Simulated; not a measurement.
# ZrPbO3: energy over two strains, part 2 of 4

A grid of calculations on ZrPbO3 (Pm-3m, No. 221; 5 atoms in the cell), to see where the energy is lowest and how it rises around there.

DFT PBEsol, scalar-relativistic, plane waves, PAW. Earlier steps stand in the parts before.

## (3) Relaxing cell and atoms

The input, input.yaml:

```yaml
crystal:
  lattice:
    - [4.208933, 0.0, 0.0]
    - [0.0, 4.208933, 0.0]
    - [0.0, 0.0, 4.208933]
  atoms:
    - { symbol: Zr, position: [0.0, 0.0, 0.0] }
    - { symbol: Pb, position: [0.5, 0.5, 0.5] }
    - { symbol: O, position: [0.5, 0.0, 0.0] }
    - { symbol: O, position: [0.0, 0.0, 0.5] }
    - { symbol: O, position: [0.0, 0.5, 0.0] }
basis:
  ecutwfc: 520.0
kpoints:
  mp_grid: { grid: [6, 6, 6] }
hamiltonian:
  xc: pbesol
  pseudopotentials: { kind: paw }
scf:
  occupations: { method: gaussian, width: 0.02 }
output:
  forces: true
  stress: true
  eigenvalues: true
  write_density: true
  write_potential: true
  elf: true
  volumetric_format: npy
relax:
  adjacent_minimum: "off"
  f_tol: 0.005
  max_steps: 80
  cell: { stress_tol: 0.05 }
```

The run is started by

```console
> dft run input.yaml --threads 1 --pin off --max-ram 2048MiB --backend cpu --events-out ev --progress --plain --runs-dir out
```

Log:

```text
Warning: RAYON_NUM_THREADS=1 ignored (pool sized by the plan → 1); use --threads N
Engine: dft, aarch64-unknown-linux-gnu
Pseudopotentials: kind: paw
Pseudopotential: Zr, paw, valence charge 12, recommended cutoff 420 eV (normal), Zr.paw
Pseudopotential: Pb, paw, valence charge 14, recommended cutoff 420 eV (normal), Pb.paw
Pseudopotential: O, paw, valence charge 6, recommended cutoff 420 eV (normal), O.paw
Functional definition: PBEsol
  exchange = pbesol_x
  correlation = pbesol_c
Crystal: 5 atoms, lattice volume = 74.562 Å³
Basis set: ecut = 520 eV, 2007 PW (Γ), exchange–correlation on 64×64×64 points (8 copies of the dense FFT grid, shifted against one another)
Bands: 27, of which v1, the nominal top of the filled ones, is band 22 counted from 1 (21 counted from 0)
Symmetry: 48 space group operations
Space group: Pm-3m (ITA 221), of the structure as read, at distance tolerance 4.2e-5 Å
k-points: 20 of 216
Non-local potential: Zr, projectors of the file, l = 0: 3, l = 1: 2, l = 2: 2, l = 3: 2
Non-local potential: Pb, projectors of the file, l = 0: 2, l = 1: 2, l = 2: 2, l = 3: 2
Non-local potential: O, projectors of the file, l = 0: 2, l = 1: 2, l = 2: 1
PAW form: soft (Blöchl's): semilocal exchange-correlation on the pseudo side does not see the compensation charge
PAW frozen core: Zr, regenerated for the run's functional, and the local potential with it (the file was generated under x = pbe(κ = 0.804, μ = 0.2195149727645171), c = pbe(β = 0.06672455060314922))
PAW frozen core: Pb, regenerated for the run's functional, and the local potential with it (the file was generated under x = pbe(κ = 0.804, μ = 0.2195149727645171), c = pbe(β = 0.06672455060314922))
PAW frozen core: O, regenerated for the run's functional, and the local potential with it (the file was generated under x = pbe(κ = 0.804, μ = 0.2195149727645171), c = pbe(β = 0.06672455060314922))
PAW one-centre angular grid: Zr, 590 points (default); XC on 64 Gauss nodes
PAW one-centre angular grid: Pb, 590 points (default); XC on 64 Gauss nodes
PAW one-centre angular grid: O, 110 points (default); XC on 64 Gauss nodes
Initial density: superposition of atomic densities (neutral atoms: chi_scale 0, normalization atom), corrected by the library's trained network
Initial wavefunctions: pseudopotential atomic-orbital guess
Functional: x = pbesol(κ = 0.804, μ = 0.12345679012345678), c = pbesol(β = 0.046)
SCF iter   1: F=—  HF=-17570.786654 eV  |F-HF|=—  |Δ(HF+E_count)|=         —  Δρ=1.65e-2  dr2=1.84e-1  ethr=1.77e-3  ⟨swp⟩=6.6  Hψ=2545  notcnv=0
preconditioner: auto → Resta (q_TF=auto, 2.499 Å⁻¹)  ε∞=4.3  [insulator: Δε(μ)=1.989 eV  Ē_g=15.410 eV  σ=0.020 eV  W_gap=1.00  n_scr=18 (ndim 8)  ℏωp=27.9 eV  f_vac=0.000  D(μ)=0.00/eV (n_scr^D=0)  ε∞_Penn≈4.3]
SCF iter   2: F=—  HF=-17570.748704 eV  |F-HF|=—  |Δ(HF+E_count)|=   3.80e-2  Δρ=4.08e-3  dr2=1.38e-2  ethr=4.17e-4  ⟨swp⟩=2.4  Hψ=886  notcnv=0  defer=16
SCF iter   3: F=—  HF=-17570.745922 eV  |F-HF|=—  |Δ(HF+E_count)|=   2.78e-3  Δρ=1.01e-3  dr2=4.98e-4  ethr=3.14e-5  ⟨swp⟩=2.0  Hψ=777  notcnv=0  defer=20
SCF iter   4: F=—  HF=-17570.745847 eV  |F-HF|=—  |Δ(HF+E_count)|=   7.50e-5  Δρ=8.40e-5  dr2=2.61e-6  ethr=1.13e-6  ⟨swp⟩=2.1  Hψ=834  notcnv=0  defer=20
SCF iter   5: F=—  HF=-17570.745765 eV  |F-HF|=—  |Δ(HF+E_count)|=   8.27e-5  Δρ=2.17e-5  dr2=2.22e-7  ethr=5.92e-9  ⟨swp⟩=2.1  Hψ=951  notcnv=0  defer=20
SCF iter   6: F=-17570.745765 eV  HF=-17570.745765 eV  |F-HF|=5.38e-10  |Δ(HF+E_count)|=   8.95e-8  Δρ=3.30e-6  dr2=5.19e-9  ethr=2.27e-10  ⟨swp⟩=12.9  Hψ=3764  notcnv=0
SCF 1 converged in 6 iterations: F = -17570.745765 eV  dr2 = 5.19e-9
relax step   1: F+E_penalty+E_count = -17570.74576479 eV  Δ(F+E_penalty+E_count) = +0.000e0 eV  max|allowed force component| = 1.813e-29 eV/Å  Δτ_max = 0.0000 Å  P = -7.416 GPa  Ω = 74.562 Å³  (6 SCF iters, dr2 threshold 1.00e-7 eV, accepted)
Crystal: 5 atoms, lattice volume = 69.385 Å³
Basis set: ecut = 520 eV, 1863 PW (Γ), exchange–correlation on 64×64×64 points (8 copies of the dense FFT grid, shifted against one another)
Initial density: handed on by an earlier stage of this run
Initial wavefunctions: those handed on with the density
iter 1 solved again at ethr=1.51e-4 eV; its pass at ethr=3.10e-3 eV (dr2=6.62e-2 eV) is discarded
SCF iter   1: F=—  HF=-17570.833566 eV  |F-HF|=—  |Δ(HF+E_count)|=         —  Δρ=9.05e-3  dr2=6.59e-2  ethr=1.51e-4  ⟨swp⟩=1.5  Hψ=3511  notcnv=0
preconditioner: auto → Resta (q_TF=auto, 2.529 Å⁻¹)  ε∞=4.3  [insulator: Δε(μ)=2.489 eV  Ē_g=15.820 eV  σ=0.020 eV  W_gap=1.00  n_scr=18 (ndim 8)  ℏωp=28.9 eV  f_vac=0.000  D(μ)=0.00/eV (n_scr^D=0)  ε∞_Penn≈4.3]
SCF iter   2: F=—  HF=-17570.816879 eV  |F-HF|=—  |Δ(HF+E_count)|=   1.67e-2  Δρ=3.81e-3  dr2=1.64e-2  ethr=1.50e-4  ⟨swp⟩=2.7  Hψ=868  notcnv=0
SCF iter   3: F=—  HF=-17570.811263 eV  |F-HF|=—  |Δ(HF+E_count)|=   5.62e-3  Δρ=7.89e-4  dr2=8.61e-4  ethr=3.74e-5  ⟨swp⟩=3.1  Hψ=934  notcnv=0
SCF iter   4: F=—  HF=-17570.811039 eV  |F-HF|=—  |Δ(HF+E_count)|=   2.24e-4  Δρ=1.63e-4  dr2=2.33e-5  ethr=1.96e-6  ⟨swp⟩=2.5  Hψ=901  notcnv=0  defer=1
SCF iter   5: F=—  HF=-17570.811066 eV  |F-HF|=—  |Δ(HF+E_count)|=   2.67e-5  Δρ=3.44e-5  dr2=7.88e-7  ethr=5.30e-8  ⟨swp⟩=2.2  Hψ=813  notcnv=0  defer=1
SCF iter   6: F=-17570.811066 eV  HF=-17570.811066 eV  |F-HF|=7.60e-9  |Δ(HF+E_count)|=   3.12e-7  Δρ=5.13e-6  dr2=1.23e-8  ethr=1.14e-9  ⟨swp⟩=12.3  Hψ=4108  notcnv=0
SCF 2 converged in 6 iterations: F = -17570.811066 eV  dr2 = 1.23e-8
relax step   2: F+E_penalty+E_count = -17570.81106639 eV  Δ(F+E_penalty+E_count) = -6.530e-2 eV  max|allowed force component| = 2.728e-30 eV/Å  Δτ_max = 0.0000 Å  P = +4.140 GPa  Ω = 69.385 Å³  energy of the carried Pulay correction = +2.000e-4 eV  (6 SCF iters, dr2 threshold 5.00e-7 eV, accepted)
Crystal: 5 atoms, lattice volume = 71.155 Å³
Basis set: ecut = 520 eV, 1935 PW (Γ), exchange–correlation on 64×64×64 points (8 copies of the dense FFT grid, shifted against one another)
iter 1 solved again at ethr=2.20e-5 eV; its pass at ethr=3.10e-3 eV (dr2=9.68e-3 eV) is discarded
SCF iter   1: F=—  HF=-17570.834645 eV  |F-HF|=—  |Δ(HF+E_count)|=         —  Δρ=3.39e-3  dr2=9.57e-3  ethr=2.20e-5  ⟨swp⟩=1.4  Hψ=3414  notcnv=0
preconditioner: auto → Resta (q_TF=auto, 2.518 Å⁻¹)  ε∞=4.3  [insulator: Δε(μ)=2.270 eV  Ē_g=15.685 eV  σ=0.020 eV  W_gap=1.00  n_scr=18 (ndim 8)  ℏωp=28.5 eV  f_vac=0.000  D(μ)=0.00/eV (n_scr^D=0)  ε∞_Penn≈4.3]
SCF iter   2: F=—  HF=-17570.832303 eV  |F-HF|=—  |Δ(HF+E_count)|=   2.34e-3  Δρ=1.41e-3  dr2=2.35e-3  ethr=2.17e-5  ⟨swp⟩=2.6  Hψ=849  notcnv=0
SCF iter   3: F=—  HF=-17570.831523 eV  |F-HF|=—  |Δ(HF+E_count)|=   7.81e-4  Δρ=3.02e-4  dr2=1.31e-4  ethr=5.34e-6  ⟨swp⟩=2.1  Hψ=837  notcnv=0
SCF iter   4: F=—  HF=-17570.831491 eV  |F-HF|=—  |Δ(HF+E_count)|=   3.18e-5  Δρ=6.36e-5  dr2=3.76e-6  ethr=2.97e-7  ⟨swp⟩=2.0  Hψ=722  notcnv=0
iter 5 did not close the SCF: its close was put off for the readings that it lacked (scf_convergence_deferred on its scf_iter line)
SCF iter   5: F=-17570.831491 eV  HF=-17570.831491 eV  |F-HF|=2.64e-8  |Δ(HF+E_count)|=   2.71e-8  Δρ=1.33e-5  dr2=1.23e-7  ethr=8.54e-9  ⟨swp⟩=2.4  Hψ=929  notcnv=0
SCF iter   6: F=-17570.831491 eV  HF=-17570.831491 eV  |F-HF|=1.01e-9  |Δ(HF+E_count)|=   4.24e-8  Δρ=2.15e-6  dr2=2.70e-9  ethr=2.80e-10  ⟨swp⟩=7.2  Hψ=3608  notcnv=0
SCF 3 converged in 6 iterations: F = -17570.831491 eV  dr2 = 2.70e-9
relax step   3: F+E_penalty+E_count = -17570.83149102 eV  Δ(F+E_penalty+E_count) = -2.042e-2 eV  max|allowed force component| = 2.079e-29 eV/Å  Δτ_max = 0.0000 Å  P = -0.330 GPa  Ω = 71.155 Å³  energy of the carried Pulay correction = +1.301e-4 eV  (6 SCF iters, dr2 threshold 5.00e-7 eV, accepted)
Crystal: 5 atoms, lattice volume = 71.017 Å³
iter 1 solved again at ethr=1.32e-7 eV; its pass at ethr=3.10e-3 eV (dr2=5.80e-5 eV) is discarded
SCF iter   1: F=—  HF=-17570.831656 eV  |F-HF|=—  |Δ(HF+E_count)|=         —  Δρ=2.53e-4  dr2=5.30e-5  ethr=1.32e-7  ⟨swp⟩=2.8  Hψ=3179  notcnv=0
preconditioner: auto → Resta (q_TF=auto, 2.519 Å⁻¹)  ε∞=4.3  [insulator: Δε(μ)=2.341 eV  Ē_g=15.699 eV  σ=0.020 eV  W_gap=1.00  n_scr=18 (ndim 8)  ℏωp=28.6 eV  f_vac=0.000  D(μ)=0.00/eV (n_scr^D=0)  ε∞_Penn≈4.3]
SCF iter   2: F=—  HF=-17570.831644 eV  |F-HF|=—  |Δ(HF+E_count)|=   1.16e-5  Δρ=1.05e-4  dr2=1.30e-5  ethr=1.20e-7  ⟨swp⟩=2.2  Hψ=903  notcnv=0
SCF iter   3: F=—  HF=-17570.831640 eV  |F-HF|=—  |Δ(HF+E_count)|=   4.38e-6  Δρ=2.26e-5  dr2=7.37e-7  ethr=2.95e-8  ⟨swp⟩=2.3  Hψ=810  notcnv=0
iter 4 did not close the SCF: its close was put off for the readings that it lacked (scf_convergence_deferred on its scf_iter line)
SCF iter   4: F=-17570.831640 eV  HF=-17570.831640 eV  |F-HF|=3.41e-9  |Δ(HF+E_count)|=   1.95e-7  Δρ=4.62e-6  dr2=1.81e-8  ethr=1.67e-9  ⟨swp⟩=2.0  Hψ=706  notcnv=0
iter 5 did not close the SCF: its close was put off for the readings that it lacked (scf_convergence_deferred on its scf_iter line)
SCF iter   5: F=-17570.831640 eV  HF=-17570.831640 eV  |F-HF|=1.38e-10  |Δ(HF+E_count)|=  3.71e-10  Δρ=8.98e-7  dr2=5.17e-10  ethr=4.11e-11  ⟨swp⟩=2.0  Hψ=910  notcnv=0
SCF iter   6: F=-17570.831640 eV  HF=-17570.831640 eV  |F-HF|=0.00e0  |Δ(HF+E_count)|=  2.11e-10  Δρ=1.40e-7  dr2=1.12e-11  ethr=1.18e-12  ⟨swp⟩=4.7  Hψ=2726  notcnv=0
SCF 4 converged in 6 iterations: F = -17570.831640 eV  dr2 = 1.12e-11
relax step   4: F+E_penalty+E_count = -17570.83163967 eV  Δ(F+E_penalty+E_count) = -1.486e-4 eV  max|allowed force component| = 3.852e-30 eV/Å  Δτ_max = 0.0000 Å  P = -0.004 GPa  Ω = 71.017 Å³  energy of the carried Pulay correction = +1.354e-4 eV  (6 SCF iters, dr2 threshold 2.72e-7 eV, accepted)
Initial wavefunctions: pseudopotential atomic-orbital guess (no wavefunctions were taken with the density)
iter 1 solved again at ethr=1.22e-8 eV; its pass at ethr=3.10e-3 eV (dr2=5.36e-6 eV) is discarded
SCF iter   1: F=—  HF=-17570.831450 eV  |F-HF|=—  |Δ(HF+E_count)|=         —  Δρ=3.73e-5  dr2=9.53e-8  ethr=1.22e-8  ⟨swp⟩=3.5  Hψ=4248  notcnv=0
preconditioner: auto → Resta (q_TF=auto, 2.519 Å⁻¹)  ε∞=4.3  [insulator: Δε(μ)=2.336 eV  Ē_g=15.699 eV  σ=0.020 eV  W_gap=1.00  n_scr=18 (ndim 8)  ℏωp=28.6 eV  f_vac=0.000  D(μ)=0.00/eV (n_scr^D=0)  ε∞_Penn≈4.3]
SCF iter   2: F=—  HF=-17570.831452 eV  |F-HF|=—  |Δ(HF+E_count)|=   2.16e-6  Δρ=1.85e-5  dr2=2.45e-8  ethr=2.17e-10  ⟨swp⟩=2.6  Hψ=996  notcnv=0
SCF iter   3: F=—  HF=-17570.831453 eV  |F-HF|=—  |Δ(HF+E_count)|=   4.75e-8  Δρ=2.54e-6  dr2=4.42e-10  ethr=5.57e-11  ⟨swp⟩=2.8  Hψ=916  notcnv=0
iter 4 did not close the SCF: its close was put off for the readings that it lacked (scf_convergence_deferred on its scf_iter line)
SCF iter   4: F=-17570.831453 eV  HF=-17570.831453 eV  |F-HF|=4.00e-11  |Δ(HF+E_count)|=  9.79e-10  Δρ=5.04e-7  dr2=2.99e-11  ethr=1.00e-12  ⟨swp⟩=2.0  Hψ=942  notcnv=0
iter 5 did not close the SCF: its close was put off for the readings that it lacked (scf_convergence_deferred on its scf_iter line)
SCF iter   5: F=-17570.831453 eV  HF=-17570.831453 eV  |F-HF|=7.28e-12  |Δ(HF+E_count)|=  4.37e-11  Δρ=2.83e-8  dr2=2.11e-13  ethr=1.00e-12  ⟨swp⟩=1.0  Hψ=540  notcnv=0
iter 6 did not close the SCF: its close was put off for the readings that it lacked (scf_convergence_deferred on its scf_iter line)
SCF iter   6: F=-17570.831453 eV  HF=-17570.831453 eV  |F-HF|=7.28e-12  |Δ(HF+E_count)|=  3.64e-12  Δρ=8.19e-9  dr2=1.78e-14  ethr=1.00e-12  ⟨swp⟩=1.0  Hψ=540  notcnv=0
iter 7 did not close the SCF: its close was put off for the readings that it lacked (scf_convergence_deferred on its scf_iter line)
SCF iter   7: F=-17570.831453 eV  HF=-17570.831453 eV  |F-HF|=0.00e0  |Δ(HF+E_count)|=  3.64e-12  Δρ=2.22e-9  dr2=1.95e-15  ethr=1.00e-12  ⟨swp⟩=1.0  Hψ=540  notcnv=0
SCF iter   8: F=-17570.831453 eV  HF=-17570.831453 eV  |F-HF|=0.00e0  |Δ(HF+E_count)|=  7.28e-12  Δρ=9.27e-10  dr2=1.48e-16  ethr=1.00e-12  ⟨swp⟩=2.5  Hψ=1607  notcnv=0
SCF 5 converged in 8 iterations: F = -17570.831453 eV  dr2 = 1.48e-16
relax step   5: F+E_penalty+E_count = -17570.83145250 eV  Δ(F+E_penalty+E_count) = +1.872e-4 eV  max|allowed force component| = 2.018e-29 eV/Å  Δτ_max = 0.0000 Å  P = +0.002 GPa  Ω = 71.017 Å³  stress off target by 1.72e-3 GPa  SCF on the basis re-selected at this cell (its energy is not comparable with the rows above)  (8 SCF iters)
basis re-selected at this cell: Δ(F+E_penalty+E_count) = +1.872e-4 eV, ΔP = +0.006 GPa vs the last step (what re-selecting the basis moved, of the pressure what is left beyond the Pulay correction that the steps carried, after the strain that the cell walked since its last selection, with what the two solves' SCF thresholds leave and, on support functions, any second-order correction that the steps lacked; it is no measure of the basis error at this ecutwfc). This SCF's stress stands 1.72e-3 GPa from its target on what of the cell is left free (relax.cell.stress_tol is 5.00e-2 GPa) and its largest allowed force component is 2.02e-29 eV/Å (relax.f_tol is 5.00e-3 eV/Å): within both
SCF converged after 8 iterations
Free energy (F): -17570.831453 eV
Harris-Foulkes:  -17570.831453 eV  (|F-HF|=0.00e0)
Internal energy: -17570.831453 eV  (E = F + TS)
E sigma→0 (E₀):  -17570.831453 eV
Fermi energy:    10.780142 eV
--- Per-component energies (eV) ---
  E_band       = -120.658498
  E_kinetic    = 1145.322023
  E_local      = -2487.879175  (includes V_loc(G=0)·N_el)
  E_nonlocal   = 574.321148
  E_hartree    = 884.683696
  E_xc         = -600.622238
  E_vxc        = -606.594182  (∫ρ·V_xc dr)
  E_paw        = -13607.323897  (= ΣΔE_a)
  E_vpaw       = -515.197908  (= ΣTr[D̂ρ^β])
  E_aug_tail   = 0.002204  (compensation charges beyond the density's cutoff)
  E_ewald      = -3479.668914
  E_core_change = 0.333701  (= ΣΔE_core)
  E_smearing   = -0.000000  (= −TS)
  E_closure    = -0.000000  (closes the sum)
  Σ components = -17570.831453   (vs F -17570.831453, Δ=0.00e0)
--- Forces (eV/Å), atoms counted from 1 ---
  atom   1  Zr     0.00000000     0.00000000     0.00000000
  atom   2  Pb    -0.00000000    -0.00000000     0.00000000
  atom   3  O      0.00000000     0.00000000     0.00000000
  atom   4  O     -0.00000000     0.00000000    -0.00000000
  atom   5  O     -0.00000000    -0.00000000     0.00000000
  max |Σ_I F_I| component: 2.53e-29 eV/Å
--- Stress (GPa, compression-positive) ---
        0.001722      -0.000000      -0.000000
       -0.000000       0.001722      -0.000000
       -0.000000      -0.000000       0.001722
  P = ⅓ Tr σ = 0.0017 GPa (0.017 kbar)
--- Band table (eV; the first three rows and the last of 20) ---
  k-point 0: bands = ["-37.1214", "-15.3679", "-15.3679", "-15.3679", "-7.1250", "-6.7095", "-6.7095", "-6.0250", "-6.0250", "-6.0250", "-5.8605", "-5.8605", "3.4121", "7.0571", "7.0571", "7.0571", "8.5748", "8.5748", "8.5748", "9.2240", "9.2240", "9.2240", "13.3049", "13.3049", "13.3049", "16.0969", "16.0969"]
  k-point 1: bands = ["-37.1204", "-15.4464", "-15.3661", "-15.3661", "-7.0136", "-6.6690", "-6.5484", "-6.0301", "-6.0301", "-6.0245", "-5.9036", "-5.8175", "3.1658", "7.0782", "7.0782", "7.2127", "8.3958", "8.3958", "8.5103", "8.6168", "9.1826", "9.1826", "13.3161", "13.8268", "13.8268", "14.7820", "15.9615"]
  k-point 2: bands = ["-37.1185", "-15.5953", "-15.3624", "-15.3624", "-6.8815", "-6.5698", "-6.2320", "-6.0401", "-6.0401", "-6.0234", "-6.0079", "-5.5998", "2.7605", "6.3542", "7.0724", "7.0724", "8.1316", "8.1316", "8.3870", "8.9407", "9.1715", "9.1715", "12.9476", "13.3387", "14.5982", "14.5982", "15.9656"]
  k-point 19: bands = ["-37.1100", "-15.6461", "-15.6461", "-15.6461", "-6.2681", "-6.2681", "-6.2681", "-5.9936", "-5.9936", "-5.1588", "-5.1588", "-5.1588", "3.6751", "4.9816", "4.9816", "4.9816", "5.6921", "5.6921", "6.0673", "9.5863", "9.5863", "9.5863", "15.2982", "15.2982", "15.2982", "16.8962", "16.8962"]
--- Relaxed structure (4 steps of the walk, 4 accepted, 1 SCFs on fresh bases) ---
  F+E_penalty+E_count = -17570.83145250 eV   max|allowed force component| = 2.018e-29 eV/Å   (the final SCF, on the basis selected at the relaxed cell)
  cell:  # Å, volume = 71.0174 Å³
    - [4.141156901019566, -4.012354050806744e-35, -9.228414316855506e-34]
    - [-4.012354050806744e-35, 4.141156901019566, 0.0]
    - [-7.944461020597348e-34, 0.0, 4.141156901019566]
  atoms:
    - { symbol: Zr, position: [-1.9828532375501854e-35, 3.717849820397278e-36, 5.719768954482961e-37] }
    - { symbol: Pb, position: [0.5, 0.5, 0.5] }
    - { symbol: O, position: [0.5, -1.525271721202853e-36, 5.719768954465811e-37] }
    - { symbol: O, position: [-1.0295584118045976e-35, -2.9552139598114566e-36, 0.5] }
    - { symbol: O, position: [-6.482404815066612e-36, 0.5, 5.719768954465622e-37] }
```

It took 38 s on 1 thread of Arm Neoverse N1, shared host; peak memory 0.39 GiB.

Relaxation path:

```
step  energy from step 1 (eV/cell)  largest force component (eV/Å)  pressure (GPa)  volume (Å³)
   1                        0.0000                          0.0000           -7.42        74.56
   2                       -0.0653                          0.0000            4.14        69.38
   3                       -0.0857                          0.0000           -0.33        71.15
   4                       -0.0859                          0.0000            0.00        71.02
   5                       -0.0857                          0.0000            0.00        71.02
```

Step 1 is the start. Step 5 repeats the geometry before it on a plane-wave basis chosen anew for that cell, so its energy need not be comparable with the rows above.

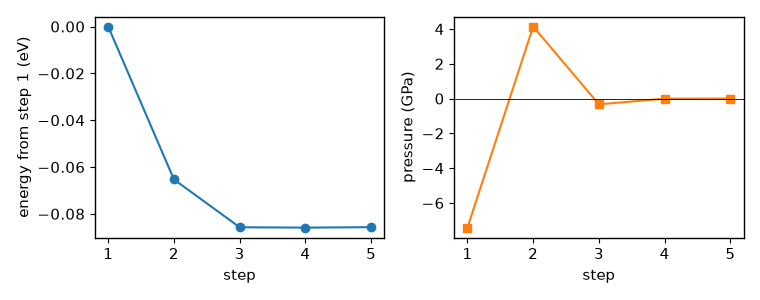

Energy and pressure along the relaxation.

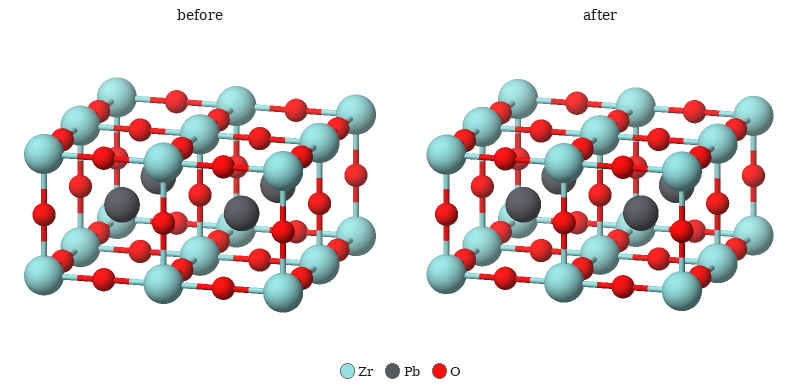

Before and after, at one scale. The change is too small to see at this scale.

|  | before | after | change |
| --- | --- | --- | --- |
| a (Å) | 4.209 | 4.141 | -1.6 % |
| b (Å) | 4.209 | 4.141 | -1.6 % |
| c (Å) | 4.209 | 4.141 | -1.6 % |
| volume (Å³/atom) | 14.91 | 14.20 | -4.8 % |
| shortest distance (Å) | 2.104 | 2.071 | -1.6 % |
| space group (0.01 Å) | Pm-3m | Pm-3m | same |

Forces and stress were held to the start's 48 operations: a distortion of lower symmetry was not tested.

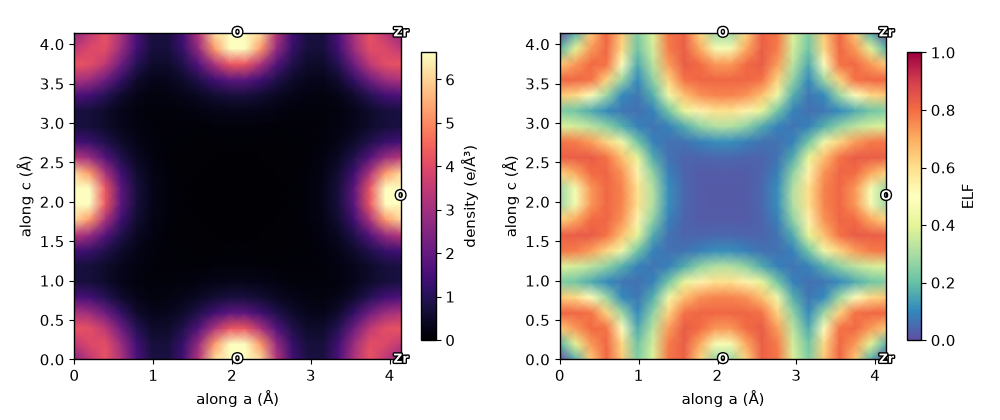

Density (left) and ELF (right) in a lattice plane of the grid's cell (edges 4.14 and 4.14 Å, at 0.000 of the third edge), which holds Zr and O. Only atoms in the plane are labelled; the density scale stops at 6.62 e/Å³. Both are smooth fields of the valence electrons: close to the nuclei they are not physical.

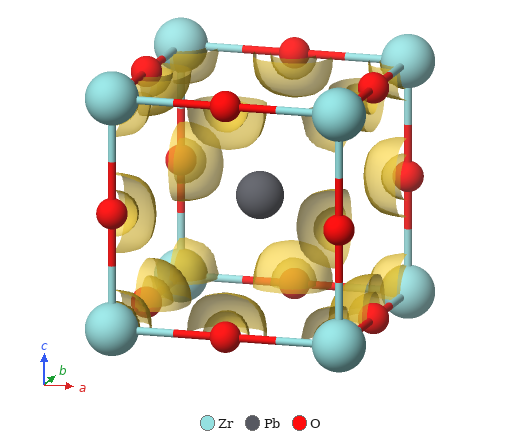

Surface of ELF = 0.77, drawn in one cell.

The highest ELF values outside the cores: 0.83 in the shell around O, 0.6 Å from O.

(Continued in part 3 of 4.)
